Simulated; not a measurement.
# GePt3: substituted relatives, part 2 of 2

What happens to the structure of GePt3 under Ge → Ru? Each swap replaces an element on all its sites; cell and atoms are relaxed again.

DFT r2SCAN, scalar-relativistic, plane waves, PAW. Earlier steps stand in the parts before.

## 5. The relaxation (RuPt3)

input.yaml

```yaml
crystal:
  lattice:
    - [3.9146117005, -3.9208405194, -0.0059628592]
    - [3.9146117005, 3.9208405194, -0.0059628592]
    - [-3.9102989985, 0.0, 3.8740419138]
  atoms:
    - { symbol: Ru, position: [0.2500336552, 0.2500336552, 0.5000183134] }
    - { symbol: Ru, position: [0.7499663448, 0.7499663448, 0.4999816866] }
    - { symbol: Pt, position: [0.2499705064, 0.7500294936, 0.5] }
    - { symbol: Pt, position: [0.7500294936, 0.2499705064, 0.5] }
    - { symbol: Pt, position: [0.749975335, 0.749975335, -1.43792e-05] }
    - { symbol: Pt, position: [0.250024665, 0.250024665, 1.0000143792] }
    - { symbol: Pt, position: [0.7500176097, 0.2499823903, 0.0] }
    - { symbol: Pt, position: [0.2499823903, 0.7500176097, 0.0] }
basis:
  ecutwfc: 500
kpoints:
  mp_grid: { grid: [8, 8, 10] }
hamiltonian:
  xc: r2scan
scf:
  occupations: { method: gaussian, width: 0.1 }
output:
  forces: true
  stress: true
  eigenvalues: true
  write_density: true
  write_potential: true
  elf: true
  volumetric_format: npy
relax:
  adjacent_minimum: "off"
  f_tol: 0.01
  max_steps: 60
  cell: { stress_tol: 0.1 }
```

The run is started by

```console
dft run input.yaml --threads 2 --pin off --max-ram 5120MiB --backend cpu --events-out ev --progress --plain --runs-dir out
```

Log:

```text
Warning: RAYON_NUM_THREADS=2 ignored (pool sized by the plan → 2); use --threads N
Engine: dft, x86_64-unknown-linux-gnu
Pseudopotentials: kind: paw
Pseudopotential: Ru, paw, valence charge 16, recommended cutoff 500 eV (meta_gga), Ru.paw
Pseudopotential: Pt, paw, valence charge 18, recommended cutoff 500 eV (meta_gga), Pt.paw
Functional definition: r2SCAN
  parameter k0 = 0.174
  parameter k1 = 0.065
  parameter a1 = 4.9479
  exchange = r2scan_x(k0 = k0, k1 = k1, a1 = a1)
  correlation = r2scan_c
Crystal: 8 atoms, lattice volume = 118.739 Å³
Basis set: ecut = 500 eV, 3027 PW (Γ), exchange–correlation on 180×180×180 points (64 copies of the dense FFT grid, shifted against one another)
Bands: 84, of which v1, the nominal top of the filled ones, is band 70 counted from 1 (69 counted from 0)
Symmetry: 4 space group operations
Space group: C2/m (ITA 12), of the structure as read, at distance tolerance 4.9e-5 Å
k-points: 186 of 640
Non-local potential: Ru, projectors of the file, l = 0: 3, l = 1: 2, l = 2: 2, l = 3: 1
Non-local potential: Pt, projectors of the file, l = 0: 3, l = 1: 2, l = 2: 2, l = 3: 1
PAW form: soft (Blöchl's): semilocal exchange-correlation on the pseudo side does not see the compensation charge
PAW frozen core: Ru, regenerated for the run's functional (the file was generated under x = pbe(κ = 0.804, μ = 0.2195149727645171), c = pbe(β = 0.06672455060314922))
PAW frozen core: Pt, regenerated for the run's functional (the file was generated under x = pbe(κ = 0.804, μ = 0.2195149727645171), c = pbe(β = 0.06672455060314922))
PAW one-centre angular grid: Ru, 590 points (default); XC on 160 Gauss nodes
PAW one-centre angular grid: Pt, 590 points (default); XC on 160 Gauss nodes
Initial density: superposition of atomic densities (neutral atoms: chi_scale 0, normalization atom), corrected by the library's trained network
Initial wavefunctions: pseudopotential atomic-orbital guess
Functional: x = r2scan, c = r2scan; τ floored in thin density (d = 2e-4 eV/Å³)
SCF iter   1: F=—  HF=-87001.568609 eV  |F-HF|=—  |Δ(HF+E_count)|=         —  Δρ=1.97e-2  dr2=6.69e-1  dr2_τ=1.40e-1  ethr=1.77e-3  ⟨swp⟩=5.4  Hψ=52104  notcnv=0  defer=142
preconditioner: auto → Kerker (q_TF=auto, 2.804 Å⁻¹)  [metal: Δε(μ)=0.001 eV  Ē_g=7.851 eV  σ=0.100 eV  W_gap=0.00  n_scr=58 (ndim 8)  ℏωp=29.7 eV  f_vac=0.000  D(μ)=11.68/eV (n_scr^D=168)]
SCF iter   2: F=—  HF=-87001.614597 eV  |F-HF|=—  |Δ(HF+E_count)|=   4.60e-2  Δρ=1.42e-2  dr2=3.61e-1  dr2_τ=8.21e-2  ethr=4.78e-4  ⟨swp⟩=2.3  Hψ=22132  notcnv=0  defer=917
SCF iter   3: F=—  HF=-87001.595210 eV  |F-HF|=—  |Δ(HF+E_count)|=   1.94e-2  Δρ=5.54e-3  dr2=1.61e-2  dr2_τ=1.62e-3  ethr=2.58e-4  ⟨swp⟩=2.0  Hψ=15562  notcnv=0  defer=917
SCF iter   4: F=—  HF=-87001.598664 eV  |F-HF|=—  |Δ(HF+E_count)|=   3.45e-3  Δρ=7.70e-4  dr2=4.74e-4  dr2_τ=9.68e-5  ethr=1.15e-5  ⟨swp⟩=2.0  Hψ=25288  notcnv=0  defer=917
SCF iter   5: F=—  HF=-87001.598989 eV  |F-HF|=—  |Δ(HF+E_count)|=   3.25e-4  Δρ=3.07e-4  dr2=1.18e-4  dr2_τ=1.06e-5  ethr=3.38e-7  ⟨swp⟩=2.0  Hψ=22667  notcnv=0  defer=917
SCF iter   6: F=—  HF=-87001.599076 eV  |F-HF|=—  |Δ(HF+E_count)|=   8.66e-5  Δρ=1.72e-4  dr2=4.65e-5  dr2_τ=8.01e-6  ethr=8.44e-8  ⟨swp⟩=2.0  Hψ=21779  notcnv=0  defer=917
SCF iter   7: F=—  HF=-87001.599351 eV  |F-HF|=—  |Δ(HF+E_count)|=   2.75e-4  Δρ=7.72e-5  dr2=6.65e-6  dr2_τ=5.06e-7  ethr=3.32e-8  ⟨swp⟩=2.0  Hψ=21591  notcnv=0  defer=917
SCF iter   8: F=—  HF=-87001.599355 eV  |F-HF|=—  |Δ(HF+E_count)|=   4.08e-6  Δρ=1.75e-5  dr2=3.74e-7  dr2_τ=3.69e-8  ethr=4.75e-9  ⟨swp⟩=2.0  Hψ=21768  notcnv=0  defer=917
SCF iter   9: F=-87001.599355 eV  HF=-87001.599355 eV  |F-HF|=4.10e-8  |Δ(HF+E_count)|=   5.20e-8  Δρ=5.83e-6  dr2=6.44e-8  dr2_τ=4.70e-9  ethr=7.14e-11  ⟨swp⟩=12.3  Hψ=98016  notcnv=0
SCF 1 converged in 9 iterations: F = -87001.599355 eV  dr2 = 6.44e-8
relax step   1: F+E_penalty+E_count = -87001.59935543 eV  Δ(F+E_penalty+E_count) = +0.000e0 eV  max|allowed force component| = 1.639e-3 eV/Å  Δτ_max = 0.0000 Å  P = -0.244 GPa  Ω = 118.739 Å³  (9 SCF iters, dr2 threshold 1.00e-7 eV, accepted)
[... 13 lines left out ...]
relax step   2: F+E_penalty+E_count = -87001.60427129 eV  Δ(F+E_penalty+E_count) = -4.916e-3 eV  max|allowed force component| = 1.149e-3 eV/Å  Δτ_max = 0.0003 Å  P = +0.552 GPa  Ω = 118.404 Å³  energy of the carried Pulay correction = +1.760e-4 eV  (6 SCF iters, dr2 threshold 8.00e-7 eV, accepted)
[... 11 lines left out ...]
relax step   3: F+E_penalty+E_count = -87001.60574541 eV  Δ(F+E_penalty+E_count) = -1.474e-3 eV  max|allowed force component| = 9.720e-5 eV/Å  Δτ_max = 0.0001 Å  P = -0.220 GPa  Ω = 118.720 Å³  energy of the carried Pulay correction = +1.284e-5 eV  (6 SCF iters, dr2 threshold 8.00e-7 eV, accepted)
[... 9 lines left out ...]
relax step   4: F+E_penalty+E_count = -87001.60585543 eV  Δ(F+E_penalty+E_count) = -1.100e-4 eV  max|allowed force component| = 2.532e-5 eV/Å  Δτ_max = 0.0000 Å  P = -0.001 GPa  Ω = 118.629 Å³  energy of the carried Pulay correction = +5.937e-5 eV  (5 SCF iters, dr2 threshold 1.36e-7 eV, accepted)
[... 9 lines left out ...]
relax step   5: F+E_penalty+E_count = -87001.60582451 eV  Δ(F+E_penalty+E_count) = +3.092e-5 eV  max|allowed force component| = 2.376e-5 eV/Å  Δτ_max = 0.0000 Å  P = -0.001 GPa  Ω = 118.629 Å³  stress off target by 3.29e-3 GPa  SCF on the basis re-selected at this cell (its energy is not comparable with the rows above)  (6 SCF iters)
basis re-selected at this cell: Δ(F+E_penalty+E_count) = +3.092e-5 eV, ΔP = -0.000 GPa vs the last step (what re-selecting the basis moved, of the pressure what is left beyond the Pulay correction that the steps carried, after the strain that the cell walked since its last selection, with what the two solves' SCF thresholds leave and, on support functions, any second-order correction that the steps lacked; it is no measure of the basis error at this ecutwfc). This SCF's stress stands 3.29e-3 GPa from its target on what of the cell is left free (relax.cell.stress_tol is 1.00e-1 GPa) and its largest allowed force component is 2.38e-5 eV/Å (relax.f_tol is 1.00e-2 eV/Å): within both
SCF converged after 6 iterations
Free energy (F): -87001.605825 eV
Harris-Foulkes:  -87001.605825 eV  (|F-HF|=0.00e0)
Internal energy: -87001.548317 eV  (E = F + TS)
E sigma→0 (E₀):  -87001.577071 eV
Entropy (-TS):   -0.057507 eV (-7.188 meV/atom)
Fermi energy:    23.115341 eV
--- Per-component energies (eV) ---
  E_band       = -1053.813617
  E_kinetic    = 4855.813179
  E_local      = -11395.721026  (includes V_loc(G=0)·N_el)
  E_nonlocal   = 1897.653814
  E_hartree    = 4112.942654
  E_xc         = -1870.206291
  E_vxc        = -2560.314751  (∫ρ·V_xc dr)
  E_paw        = -63837.341734  (= ΣΔE_a)
  E_vpaw       = -2244.070746  (= ΣTr[D̂ρ^β])
  E_aug_tail   = 0.001201  (compensation charges beyond the density's cutoff)
  E_vtau       = 166.939307  (kinetic-family band-sum trace: ∫τ·v_τ [+ j·A + Jᵃ·Aᵃ] dr)
  E_ewald      = -20762.679237
  E_core_change = -2.010878  (= ΣΔE_core)
  E_smearing   = -0.057507  (= −TS)
  E_closure    = -0.000000  (closes the sum)
  Σ components = -87001.605825   (vs F -87001.605825, Δ=0.00e0)
--- Forces (eV/Å), atoms counted from 1 ---
  atom   1  Ru    -0.00000722    -0.00000000     0.00000007
  atom   2  Ru     0.00000722     0.00000000    -0.00000007
  atom   3  Pt     0.00000000    -0.00001648    -0.00000000
  atom   4  Pt     0.00000000     0.00001648     0.00000000
  atom   5  Pt     0.00002147     0.00000000     0.00002124
  atom   6  Pt    -0.00002147    -0.00000000    -0.00002124
  atom   7  Pt     0.00000000     0.00002376     0.00000000
  atom   8  Pt     0.00000000    -0.00002376    -0.00000000
  max |Σ_I F_I| component: 3.39e-21 eV/Å
--- Stress (GPa, compression-positive) ---
       -0.003108      -0.000000       0.000011
       -0.000000      -0.003291       0.000000
        0.000011       0.000000       0.001942
  P = ⅓ Tr σ = -0.0015 GPa (-0.015 kbar)
--- Band table (eV; the first three rows and the last of 186) ---
  k-point 0: bands = ["-77.7662", "-77.7406", "-77.7395", "-77.7354", "-77.7265", "-77.7232", "-51.7434", "-51.7427", "-31.6720", "-31.5521", "-31.5517", "-31.5515", "-31.5123", "-31.5102", "-31.5094", "-31.3220", "-31.3200", "-31.3195", "-31.2105", "-31.2078", "-31.1971", "-31.1940", "-31.1938", "-31.1874", "-31.1869", "-31.1863", "-20.9669", "-20.9665", "-20.9652", "-20.9624", "-20.9620", "-20.9607", "12.8844", "15.4887", "15.4890", "15.4892", "15.6969", "15.8804", "15.8816", "16.0271", "16.2042", "16.2045", "16.2046", "18.7911", "18.7936", "18.7961", "19.2066", "19.2079", "19.2127", "19.3016", "19.3049", "19.3096", "19.6569", "19.6646", "21.4297", "21.4370", "22.5798", "22.8692", "22.9397", "22.9411", "22.9436", "23.0724", "23.0725", "23.0745", "23.4426", "23.4469", "23.4496", "23.6685", "23.6696", "23.7094", "23.7107", "23.7112", "23.7748", "23.7774", "24.4158", "24.4161", "24.4198", "25.2548", "25.2625", "25.2665", "29.4278", "29.4300", "29.4310", "32.2782"]
[... 3 lines left out ...]
--- Relaxed structure (4 steps of the walk, 4 accepted, 1 SCFs on fresh bases) ---
  F+E_penalty+E_count = -87001.60582451 eV   max|allowed force component| = 2.376e-5 eV/Å   (the final SCF, on the basis selected at the relaxed cell)
  cell:  # Å, volume = 118.6289 Å³
    - [3.8996997950329377, -3.9011456607329684, -0.005592349760581783]
    - [3.8996997950329377, 3.9011456607329684, -0.005592349760581769]
    - [-3.894990546357147, 6.7500384642230124e-18, 3.9044413845122112]
  atoms:
    - { symbol: Ru, position: [0.2500000967194098, 0.2500000967194098, 0.5000000001460496] }
    - { symbol: Ru, position: [0.7499999032805902, 0.7499999032805902, 0.49999999985395027] }
    - { symbol: Pt, position: [0.24999947320602797, 0.750000526793972, 0.49999999999999994] }
    - { symbol: Pt, position: [0.750000526793972, 0.24999947320602797, 0.49999999999999994] }
    - { symbol: Pt, position: [0.7499988754130238, 0.7499988754130238, -1.0293968540279856e-6] }
    - { symbol: Pt, position: [0.25000112458697604, 0.25000112458697604, 1.000001029396854] }
    - { symbol: Pt, position: [0.7500006237292588, 0.24999937627074126, 0.0] }
    - { symbol: Pt, position: [0.24999937627074126, 0.7500006237292588, 0.0] }
```

Wall time 3.4 min (2 threads of AMD EPYC 9R45 (Zen 5), shared host); peak memory 2 GiB.

The steps of the relaxation:

| step | E - E(step 1) (eV/cell) | largest force component (eV/Å) | pressure (GPa) | volume (Å³) |
| --- | --- | --- | --- | --- |
| 1 | 0.0000 | 0.0016 | -0.24 | 118.74 |
| 2 | -0.0049 | 0.0011 | 0.55 | 118.40 |
| 3 | -0.0064 | 0.0001 | -0.22 | 118.72 |
| 4 | -0.0065 | 0.0000 | 0.00 | 118.63 |
| 5 | -0.0065 | 0.0000 | 0.00 | 118.63 |

Step 1 is the start. Step 5 repeats the geometry before it on a plane-wave basis chosen anew for that cell, so its energy need not be comparable with the rows above.

|  | before | after | change |
| --- | --- | --- | --- |
| a (Å) | 5.541 | 5.516 | -0.4 % |
| b (Å) | 5.541 | 5.516 | -0.4 % |
| c (Å) | 5.504 | 5.515 | +0.2 % |
| α (°) | 120.18 | 120.00 | -0.1 % |
| β (°) | 120.18 | 120.00 | -0.1 % |
| γ (°) | 90.09 | 90.02 | -0.1 % |
| volume (Å³/atom) | 14.84 | 14.83 | -0.1 % |
| shortest distance (Å) | 2.751 | 2.757 | +0.2 % |
| space group (0.01 Å) | P4/mmm | Pm-3m | changed |

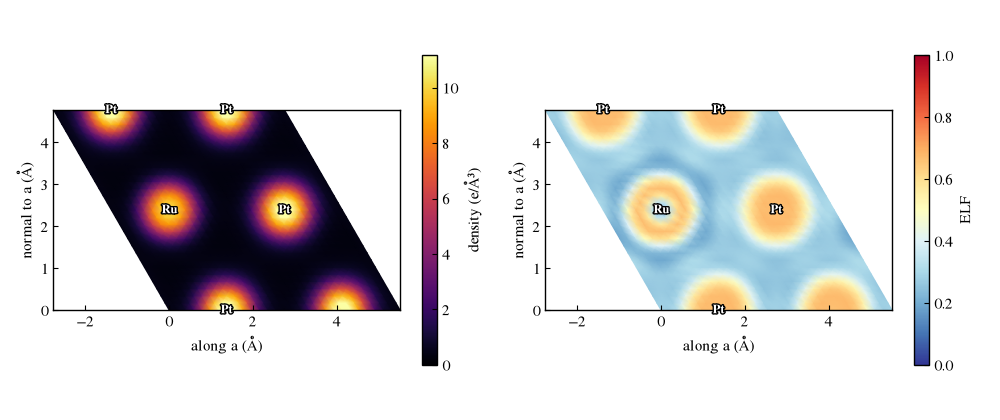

Density (left) and ELF (right) in a lattice plane of the grid's cell (edges 5.52 and 5.52 Å, at 0.250 of the third edge), which holds Ru and Pt. Only atoms in the plane are labelled. Both are smooth fields of the valence electrons: close to the nuclei they are not physical.

## 6. Side by side

Lengths are those of the vectors of the cell that was run:

```csv
swap,formula,volume (Å³/atom),a (Å),b (Å),c (Å),gap (eV),space group,ΔH_f (eV/atom)
none,GePt3,15.37,5.593,5.593,5.478,metal,C2/m (12),-0.316
Ge → Ga,GaPt3,14.97,5.496,5.496,5.552,metal,I4/mcm (140),-0.476
Ge → Ru,RuPt3,14.83,5.516,5.516,5.515,metal,Pm-3m (221),0.073
```

Lengths are those of the computed cell. Formation energies count from the elements' standard states in the same functional (gases as molecules), at zero temperature and without zero-point motion. Rows of earlier swaps come from the sessions before.

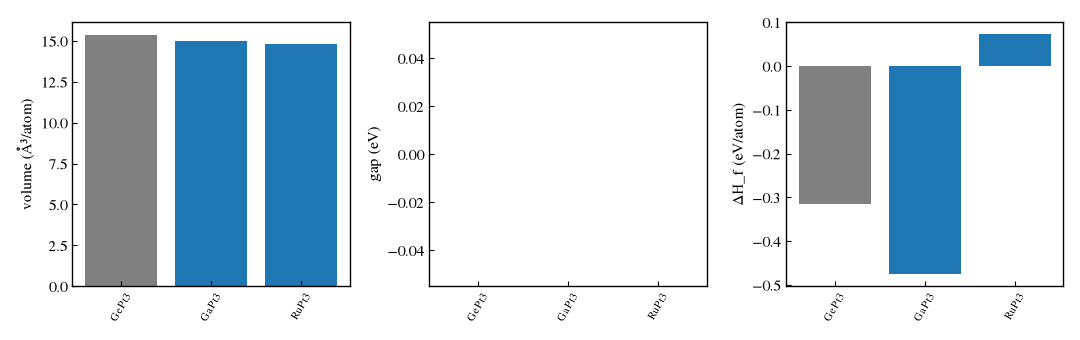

Volume, gap and formation energy of each crystal; the start is grey.

## 7. Results

This closing draws on all 2 parts.

```
       quantity                                                value
Ge → Ru (RuPt3)  14.83 Å³/atom, gap none (metal), ΔH_f +0.07 eV/atom
```

Per atom and against the relaxed parent, GaPt3 is the largest of the new crystals (-2.6 %) and RuPt3 the smallest (-3.5 %). All of them are metals at this level. GaPt3 has the lowest formation energy in this structure (-0.48 eV/atom). RuPt3 lies above the elements, so it would not form from them in this structure. A negative value alone does not show stability: other structures and competing compounds were not computed. The runs treat Pt without spin-orbit coupling.
